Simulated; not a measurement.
# CdTe (F-43m): a sound gap and some common mistakes

Aim: a reference run on CdTe (F-43m), then inputs with one mistake each.

Program: an electronic-structure code. Level of theory: DFT, PBE, plane waves, PAW. Results are calculated unless marked as measured.

## (1) Starting point

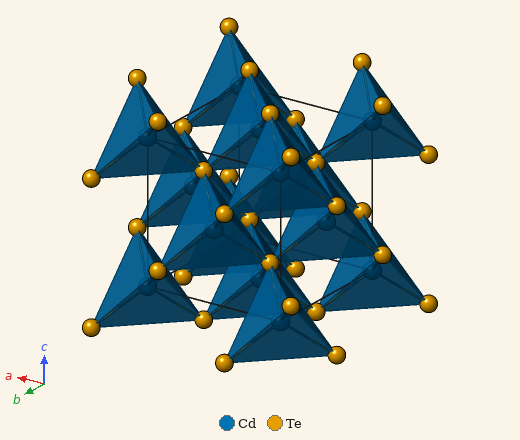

Start, viewed from a free direction; cadmium blue, tellurium orange. This picture shows the conventional cell, with its axes. Some periodic images of atoms are drawn too.

The cell and positions come from the Crystallography Open Database and are kept as given unless a step says otherwise. Spin-orbit coupling is left out unless a step names it. The default PAW set here is soft_1. Its files were made with PBE.

## (2) The sound run: PBE bands

The cheap functional maps the bands first; the places of the edges decide which points the dearer methods must see.

The input, input.yaml:

```yaml
crystal:
  lattice:
    - [0.0, 3.24, 3.24]
    - [3.24, 0.0, 3.24]
    - [3.24, 3.24, 0.0]
  atoms:
    - { symbol: Cd, position: [0.0, 0.0, 0.0] }
    - { symbol: Te, position: [0.25, 0.25, 0.25] }
kpoints:
  mp_grid: { grid: [6, 6, 6] }
  band_path:
    path:
      - [[0.0, 0.0, 0.0], [-0.5, -0.5, 0.0], [-0.375, -0.375, 0.25]]
      - [[-0.375, 0.0, 0.375], [0.0, 0.0, 0.0], [0.0, 0.0, 0.5], [-0.5, -0.25, 0.25], [-0.5, -0.5, 0.0]]
    npoints: 10
hamiltonian:
  xc: pbe
  pseudopotentials: { kind: paw, paw: { folder: "./paw" } }
scf:
  occupations: { method: fermi_dirac, width: 0.02 }
  n_extra_bands: 4
output:
  eigenvalues: true
  write_density: true
  write_potential: true
  elf: true
  volumetric_format: npy
```

The run is started by

```bash
$ dft run input.yaml --threads 3 --pin off --max-ram 92160MiB --backend cuda --events-out ev --progress --plain --runs-dir out --devices 1 --max-vram 13GiB
```

Numbers of over 12 decimals in the logs are rounded to 6 here.

The log of the run:

```text
scf.n_extra_bands = 4 over 18 filled bands (N_el = 36.0): the run solves 22 bands
GPUs: using 1 of 1 available (devices: 1).
Engine: dft, x86_64-unknown-linux-gnu
Pseudopotentials: kind: paw
Pseudopotential: Cd, paw, valence charge 20, recommended cutoff 420 eV (normal), <dir>
Pseudopotential: Te, paw, valence charge 16, recommended cutoff 420 eV (normal), <dir>
Functional definition: PBE
  parameter kappa = 0.804
  parameter beta = 0.066725
  exchange = pbe_x(kappa = kappa, mu = beta*pi^2/3)
  correlation = pbe_c(beta = beta)
device memory: the entry about to start is reckoned to put 0.9 GiB on a device that reports 60.1 GiB free (of which the cap on the GPU budget leaves the run 13.0 GiB)
GPU FFT provider: cuFFT
GPU libraries: cuBLAS 13.8.2, cuFFT 12.4.0, cuSOLVER 12.3.4
Crystal: 2 atoms, lattice volume = 68.024 Å³
Basis set: ecut = 420 eV, 1363 PW (Γ)
Bands: 22, of which v1, the nominal top of the filled ones, is band 18 counted from 1 (17 counted from 0)
Symmetry: 24 space group operations
Space group: F-43m (ITA 216), of the structure as read, at distance tolerance 4.1e-5 Å
k-points: 16 of 216 (time reversal used)
Non-local potential: Cd, projectors of the file, l = 0: 3, l = 1: 2, l = 2: 2, l = 3: 1
Non-local potential: Te, projectors of the file, l = 0: 2, l = 1: 2, l = 2: 2, l = 3: 1
PAW form: soft (Blöchl's): semilocal exchange-correlation on the pseudo side does not see the compensation charge
PAW one-centre angular grid: Cd, 590 points (default); XC on 64 Gauss nodes
PAW one-centre angular grid: Te, 590 points (default); XC on 64 Gauss nodes
Initial density: superposition of atomic densities (chi_scale 0.1, normalization cell, long waves kept (reshape's long-wave potential 0.00 eV rms))
Initial wavefunctions: pseudopotential atomic-orbital guess
GPU buffer pool allocated for 32768 grid points (all kernels)
GPU transforms: local potential and band sums: pruned to the plane-wave sphere, on 30×32×32
Functional: x = pbe(κ = 0.804, μ = 0.219515), c = pbe(β = 0.066725)
SCF iter   1: F=—  HF=-15235.488854 eV  |F-HF|=—  |Δ(HF+E_count)|=         —  Δρ=2.12e-2  dr2=2.10e-1  ethr=3.10e-3  ⟨swp⟩=7.4  Hψ=1783  notcnv=0
preconditioner: auto → none  [insulator: Δε(μ)=0.675 eV  Ē_g=11.592 eV  σ=0.020 eV  W_gap=1.00  n_scr=14 (ndim 8)  ℏωp=19.1 eV  f_vac=0.156  D(μ)=0.00/eV (n_scr^D=0)  ε∞_Penn≈3.7]
SCF iter   2: F=—  HF=-15235.463223 eV  |F-HF|=—  |Δ(HF+E_count)|=   2.56e-2  Δρ=8.93e-3  dr2=4.54e-2  ethr=5.84e-4  ⟨swp⟩=4.0  Hψ=889  notcnv=0
SCF iter   3: F=—  HF=-15235.465304 eV  |F-HF|=—  |Δ(HF+E_count)|=   2.08e-3  Δρ=4.38e-3  dr2=8.07e-3  ethr=1.26e-4  ⟨swp⟩=3.0  Hψ=578  notcnv=0
SCF iter   4: F=—  HF=-15235.466284 eV  |F-HF|=—  |Δ(HF+E_count)|=   9.80e-4  Δρ=5.57e-4  dr2=7.90e-5  ethr=2.24e-5  ⟨swp⟩=2.0  Hψ=672  notcnv=0
SCF iter   5: F=—  HF=-15235.467134 eV  |F-HF|=—  |Δ(HF+E_count)|=   8.50e-4  Δρ=1.13e-4  dr2=5.78e-6  ethr=2.19e-7  ⟨swp⟩=2.9  Hψ=658  notcnv=0
SCF iter   6: F=—  HF=-15235.467136 eV  |F-HF|=—  |Δ(HF+E_count)|=   1.21e-6  Δρ=3.01e-5  dr2=4.85e-7  ethr=1.61e-8  ⟨swp⟩=2.0  Hψ=580  notcnv=0
SCF iter   7: F=-15235.467136 eV  HF=-15235.467136 eV  |F-HF|=1.59e-8  |Δ(HF+E_count)|=   4.53e-8  Δρ=3.66e-6  dr2=8.42e-9  ethr=2.78e-10  ⟨swp⟩=5.0  Hψ=1311  notcnv=0
SCF 1 converged in 7 iterations: F = -15235.467136 eV  dr2 = 8.42e-9
[...]
device memory: the entry about to start is reckoned to put 1.4 GiB on a device that reports 61.1 GiB free (of which the cap on the GPU budget leaves the run 13.0 GiB)
NSCF: frozen V_eff on 62 k-points, pencils in batches of 32, up to order 100
SCF converged after 7 iterations
Free energy (F): -15235.467136 eV
Harris-Foulkes:  -15235.467136 eV  (|F-HF|=1.59e-8)
Internal energy: -15235.467136 eV  (E = F + TS)
E sigma→0 (E₀):  -15235.467136 eV
Fermi energy:    7.857116 eV
--- Per-component energies (eV) ---
  E_band       = -789.880258
  E_kinetic    = 613.183141
  E_local      = -5808.770180  (includes V_loc(G=0)·N_el)
  E_nonlocal   = 186.526598
  E_hartree    = 2736.515601
  E_xc         = -278.895471
  E_vxc        = -297.905830  (∫ρ·V_xc dr)
  E_paw        = -8772.002933  (= ΣΔE_a)
  E_vpaw       = -955.943558  (= ΣTr[D̂ρ^β])
  E_aug_tail   = 0.000394  (compensation charges beyond the density's cutoff)
  E_ewald      = -3912.024287
  E_smearing   = -0.000000  (= −TS)
  E_closure    = 0.000000  (closes the sum)
  Σ components = -15235.467136   (vs F -15235.467136, Δ=0.00e0)
--- Band table (eV; the first three rows and the last of 16) ---
  k-point 0: bands = [... 14 lower, -0.5605, 7.4608, 7.4608, 7.4608, 8.2315, 12.0777, 12.0777, 12.0777]
  k-point 1: bands = [... 14 lower, -0.5616, 5.7263, 7.2331, 7.2331, 9.3199, 12.1928, 12.4162, 12.4162]
  k-point 2: bands = [... 14 lower, -0.4578, 3.8833, 6.8520, 6.8520, 9.3927, 12.7029, 12.7029, 13.7219]
  k-point 15: bands = [... 14 lower, -0.0069, 3.2455, 5.2505, 5.3428, 11.1786, 11.2574, 14.1561, 14.4546]
```

Run time: 17 s. Hardware: 1 × NVIDIA H100 80GB HBM3 (shared by 6 runs) with 3 threads of AMD EPYC 7R13 (Zen 3), shared host; peak memory 0.95 GiB; 3.1 s of CPU time.

This step gave:

```
filled bands         : 18
gap                  : 0.7707 eV
valence top at       : Γ
conduction bottom at : Γ
least direct gap     : 0.7707 eV
```

The gap is direct, at Γ.

## (3) Faulty input 1

input.yaml, the sections that differ from step 2:

```yaml
kpoints:
  mp_grid: { grid: [6, 6, 6] }
  band_path:
    path:
      - [0.0, 0.0, 0.0]
      - [-0.5, -0.5, 0.0]
      - [-0.375, -0.375, 0.25]
      - [-0.375, 0.0, 0.375]
      - [0.0, 0.0, 0.5]
      - [-0.5, -0.25, 0.25]
    npoints: 1
scf:
  occupations: { method: fermi_dirac, width: 1.5 }
  n_extra_bands: 12
output:
  eigenvalues: true
# crystal, hamiltonian: as in step 2
```

The log of the run:

```text
[...]
GPUs: using 1 of 1 available (devices: 1).
[...]
GPU FFT provider: cuFFT
GPU libraries: cuBLAS 13.8.2, cuFFT 12.4.0, cuSOLVER 12.3.4
Crystal: 2 atoms, lattice volume = 68.024 Å³
Basis set: ecut = 420 eV, 1363 PW (Γ)
Bands: 30, of which v1, the nominal top of the filled ones, is band 18 counted from 1 (17 counted from 0)
Symmetry: 24 space group operations
[...]
k-points: 16 of 216 (time reversal used)
[...]
GPU buffer pool allocated for 32768 grid points (all kernels)
[...]
SCF iter   1: F=—  HF=-15238.161373 eV  |F-HF|=—  |Δ(HF+E_count)|=         —  Δρ=1.85e-2  dr2=2.68e-1  ethr=3.10e-3  ⟨swp⟩=8.9  Hψ=2546  notcnv=0
[...]
SCF iter   7: F=-15238.084999 eV  HF=-15238.084999 eV  |F-HF|=1.49e-8  |Δ(HF+E_count)|=   5.69e-7  Δρ=3.05e-6  dr2=6.97e-9  ethr=2.78e-10  ⟨swp⟩=7.2  Hψ=2075  notcnv=0
SCF 1 converged in 7 iterations: F = -15238.084999 eV  dr2 = 6.97e-9
[...]
NSCF: frozen V_eff on 6 k-points
SCF converged after 7 iterations
Free energy (F): -15238.084999 eV
[...]
Internal energy: -15231.055972 eV  (E = F + TS)
E sigma→0 (E₀):  -15234.570486 eV
Entropy (-TS):   -7.029027 eV (-3514.513 meV/atom)
Fermi energy:    8.290690 eV
[...]
--- Band table (eV; the first three rows and the last of 16) ---
  k-point 0: bands = [... 14 lower, -0.6150, 7.1820, 7.1820, 7.1820, 8.0617, 11.9917, 11.9917, 11.9917, ... 8 higher]
  k-point 1: bands = [... 14 lower, -0.6163, 5.5114, 6.9643, 6.9643, 9.1406, 12.0301, 12.3226, 12.3226, ... 8 higher]
  k-point 2: bands = [... 14 lower, -0.5400, 3.7001, 6.5955, 6.5955, 9.2514, 12.6062, 12.6062, 13.4774, ... 8 higher]
  k-point 15: bands = [... 14 lower, -0.1118, 3.0883, 5.0367, 5.1300, 11.0147, 11.1026, 14.0175, 14.2691, ... 8 higher]
```

Wall time 11 s (1 × NVIDIA H100 80GB HBM3 (shared by 6 runs) with 3 threads); peak memory 0.95 GiB; 2.6 s of CPU time.

It printed:

| Property | Result |
| --- | --- |
| Fermi energy | 8.291 eV |
| gap | 0.8797 eV |
| least direct gap | 0.8797 eV |

What is wrong here?

The run ended normally, though the input holds a fault or crude settings.

The fault: smearing of electronvolts. Such a width moves electrons across the gap and changes the density. The gap by band count reads 0.88 eV against 0.77 eV.

## (4) Faulty input 2

Changes to input.yaml since step 3:

```diff
@@ -23,5 +23,7 @@
 scf:
-  occupations: { method: fermi_dirac, width: 1.5 }
-  n_extra_bands: 12
+  occupations: { method: fermi_dirac, width: 0.05 }
+  n_extra_bands: 4
+  max_iter: 60
 output:
   eigenvalues: true
+total_charge: 2
```

The log of the run:

```text
[...]
GPUs: using 1 of 1 available (devices: 1).
[...]
GPU FFT provider: cuFFT
GPU libraries: cuBLAS 13.8.2, cuFFT 12.4.0, cuSOLVER 12.3.4
Crystal: 2 atoms, lattice volume = 68.024 Å³
Basis set: ecut = 420 eV, 1363 PW (Γ)
Bands: 21, of which v1, the nominal top of the filled ones, is band 17 counted from 1 (16 counted from 0)
Symmetry: 24 space group operations
[...]
k-points: 16 of 216 (time reversal used)
[...]
GPU buffer pool allocated for 32768 grid points (all kernels)
[...]
SCF iter   1: F=—  HF=-15261.222150 eV  |F-HF|=—  |Δ(HF+E_count)|=         —  Δρ=2.08e-1  dr2=2.82e1  ethr=3.10e-3  ⟨swp⟩=8.1  Hψ=1865  notcnv=0
[...]
SCF iter  11: F=-15248.186575 eV  HF=-15248.186575 eV  |F-HF|=1.13e-8  |Δ(HF+E_count)|=   6.45e-9  Δρ=5.04e-6  dr2=1.67e-8  ethr=2.94e-10  ⟨swp⟩=5.3  Hψ=1345  notcnv=0
SCF 1 converged in 11 iterations: F = -15248.186575 eV  dr2 = 1.67e-8
[...]
SCF converged after 11 iterations
Free energy (F): -15248.186575 eV
[...]
Internal energy: -15248.166979 eV  (E = F + TS)
E sigma→0 (E₀):  -15248.176777 eV
Entropy (-TS):   -0.019596 eV (-9.798 meV/atom)
Fermi energy:    5.685284 eV
[...]
--- Band table (eV; the first three rows and the last of 16) ---
  k-point 0: bands = [... 13 lower, -0.6259, -0.6259, 6.8428, 6.8428, 6.8428, 8.4756, 12.5300, 12.5300]
  k-point 1: bands = [... 13 lower, -0.6269, -0.6269, 5.4726, 6.6637, 6.6637, 9.4002, 12.6767, 12.8381]
  k-point 2: bands = [... 13 lower, -0.6249, -0.5838, 3.8178, 6.3470, 6.3470, 9.6744, 13.1966, 13.1966]
  k-point 15: bands = [... 13 lower, -0.6148, -0.2181, 3.1799, 5.0863, 5.1752, 11.2319, 12.0985, 14.6812]
```

The job ended after 14 s (1 × NVIDIA H100 80GB HBM3 (shared by 6 runs) with 3 threads; peak memory 0.92 GiB; 3.2 s of CPU time).

It printed:

```
Fermi energy     : 5.685 eV
gap              : -1.713 eV
least direct gap : 0 eV
```

Q: What is wrong here?

The run ended normally, though the input holds a fault or crude settings.

The fault: a charged cell. The added or removed charge fills or empties states, and the cell is no longer the neutral crystal; it is another system. The gap by band count reads -1.71 eV (the bands overlap) against 0.77 eV.

## (5) Faulty input 3

Changes to input.yaml since step 4:

```diff
@@ -23,7 +23,6 @@
 scf:
-  occupations: { method: fermi_dirac, width: 0.05 }
+  occupations: { method: fixed }
   n_extra_bands: 4
-  max_iter: 60
+  max_iter: 2
 output:
   eigenvalues: true
-total_charge: 2
```

The log of the run:

```text
scf.n_extra_bands = 4 over 18 filled bands (N_el = 36.0): the run solves 22 bands
GPUs: using 1 of 1 available (devices: 1).
Engine: dft, x86_64-unknown-linux-gnu
Pseudopotentials: kind: paw
Pseudopotential: Cd, paw, valence charge 20, recommended cutoff 420 eV (normal), <dir>
Pseudopotential: Te, paw, valence charge 16, recommended cutoff 420 eV (normal), <dir>
Functional definition: PBE
  parameter kappa = 0.804
  parameter beta = 0.066725
  exchange = pbe_x(kappa = kappa, mu = beta*pi^2/3)
  correlation = pbe_c(beta = beta)
device memory: the entry about to start is reckoned to put 0.9 GiB on a device that reports 74.1 GiB free (of which the cap on the GPU budget leaves the run 13.0 GiB)
GPU FFT provider: cuFFT
GPU libraries: cuBLAS 13.8.2, cuFFT 12.4.0, cuSOLVER 12.3.4
Crystal: 2 atoms, lattice volume = 68.024 Å³
Basis set: ecut = 420 eV, 1363 PW (Γ)
Bands: 22, of which v1, the nominal top of the filled ones, is band 18 counted from 1 (17 counted from 0)
Symmetry: 24 space group operations
Space group: F-43m (ITA 216), of the structure as read, at distance tolerance 4.1e-5 Å
k-points: 16 of 216 (time reversal used)
Non-local potential: Cd, projectors of the file, l = 0: 3, l = 1: 2, l = 2: 2, l = 3: 1
Non-local potential: Te, projectors of the file, l = 0: 2, l = 1: 2, l = 2: 2, l = 3: 1
PAW form: soft (Blöchl's): semilocal exchange-correlation on the pseudo side does not see the compensation charge
PAW one-centre angular grid: Cd, 590 points (default); XC on 64 Gauss nodes
PAW one-centre angular grid: Te, 590 points (default); XC on 64 Gauss nodes
Initial density: superposition of atomic densities (chi_scale 0.1, normalization cell, long waves kept (reshape's long-wave potential 0.00 eV rms))
Initial wavefunctions: pseudopotential atomic-orbital guess
GPU buffer pool allocated for 32768 grid points (all kernels)
GPU transforms: local potential and band sums: pruned to the plane-wave sphere, on 30×32×32
Functional: x = pbe(κ = 0.804, μ = 0.219515), c = pbe(β = 0.066725)
iter 1 solved again at ethr=5.84e-4 eV; its pass at ethr=3.10e-3 eV (dr2=2.10e-1 eV) is discarded
SCF iter   1: F=—  HF=-15235.490033 eV  |F-HF|=—  |Δ(HF+E_count)|=         —  Δρ=2.12e-2  dr2=2.12e-1  ethr=5.84e-4  ⟨swp⟩=7.2  Hψ=4041  notcnv=0
preconditioner: auto → none  [insulator: Δε(μ)=0.675 eV  Ē_g=11.592 eV  n_scr=14 (ndim 8)  ℏωp=19.1 eV  f_vac=0.156  ε∞_Penn≈3.7]
SCF iter   2: F=—  HF=-15235.463767 eV  |F-HF|=—  |Δ(HF+E_count)|=   2.63e-2  Δρ=8.82e-3  dr2=4.47e-2  ethr=5.84e-4  ⟨swp⟩=6.9  Hψ=2482  notcnv=0
Error: did not converge after 2 iterations: dr2 = 4.47e-2 (threshold 1.00e-7), under the density mixer `msr1`, which `scf.mixing.algorithm: auto` chose by the deck's other keys (type `scf.mixing.algorithm: msr1` to keep it); at k-index 0, counted from 0 in this SCF's own list of k-points, the highest band that the last eigensolve's fill by count filled, 7.414339 eV, and the lowest that it left empty, 8.181725 eV, lay [...]
```

The job ended after 16 s (1 × NVIDIA H100 80GB HBM3 (shared by 6 runs) with 3 threads; peak memory 0.89 GiB).

Q: What is wrong here?

The run stopped without converging, so none of its numbers is a property of the system.

The program's message: “Error: did not converge after 2 iterations: dr2 = 4.47e-2 (threshold 1.00e-7), under the density mixer `msr1`, which `scf.mixing.algorithm: auto` chose by the deck's other keys (type `scf.mixing.algor …”

The fault: too few SCF iterations. The loop ends before the density is self-consistent.

## (6) Faulty input 4

input.yaml, the sections that differ from step 5:

```yaml
kpoints:
  mp_grid: { grid: [6, 6, 6] }
scf:
  occupations: { method: fixed }
  n_extra_bands: 4
basis:
  ENCUT: 500
# crystal, hamiltonian, output: as in step 5
```

The log of the run:

```text
Error: YAML parse error: error: line 20 column 3: unknown field `ENCUT`, expected one of ecutwfc, ecutrho_ratio, smooth_cutoff_half_width, xc_grid, low_memory, fft_grid_basis, precision, gaussian, splines
  --> <input>:20:3
   |
18 |   eigenvalues: true
19 | basis:
20 |   ENCUT: 500
   |   ^ unknown field `ENCUT`, expected one of ecutwfc, ecutrho_ratio, smooth_cutoff_half_width, xc_grid, low_memory, fft_grid_basis, precision, gaussian, splines
21 | checkpoint: { write: ck, compress: false, write_wavefunctions: fals…
   |
```

Elapsed: 0.04 s, on 3 threads; peak memory 0.028 GiB.

**Question.** What is the fault?

The run ended with an error.

The program's message: “Error: YAML parse error: error: line 20 column 3: unknown field `ENCUT`, expected one of ecutwfc, ecutrho_ratio, smooth_cutoff_half_width, xc_grid, low_memory, fft_grid_basis, precision, gaussian, spl …”

The fault: a key or word of another program. The word belongs to another program; here the wavefunction cutoff is basis.ecutwfc, the mesh kpoints.mp_grid and the screened hybrid hse06.

## (7) Outcome

```json
{"sound run": "gap 0.77 eV", "smearing of electronvolts": "converged, gap 0.88 eV", "a charged cell": "converged, gap -1.71 eV", "too few SCF iterations": "not converged", "a key or word of another program": "refused"}
```

In words: 2 of the 4 faulty inputs ran to the end and printed a gap: a normal exit is no proof of a sound input, and warnings, forces and pressure in the log are worth a look.

[Paths, hosts, dates, memory and timing lines, banners, echoed tables and standing remarks are left out of the program output.]

[Logs are printed without paths, hosts, clocks, repeated set-up lines and the standing remarks that a program may print on its own settings, such as how far it seeks lower states.]

[Runs of the session that timed out or met a known fault of the program may be left out.]

[Cells called generated may have been cut or substituted from an entry of the Crystallography Open Database or the Materials Project.]

[Hosts, paths, dates, database ids (printed as entryN), source tags and the programs' standing remarks are cut or masked in the printed files.]
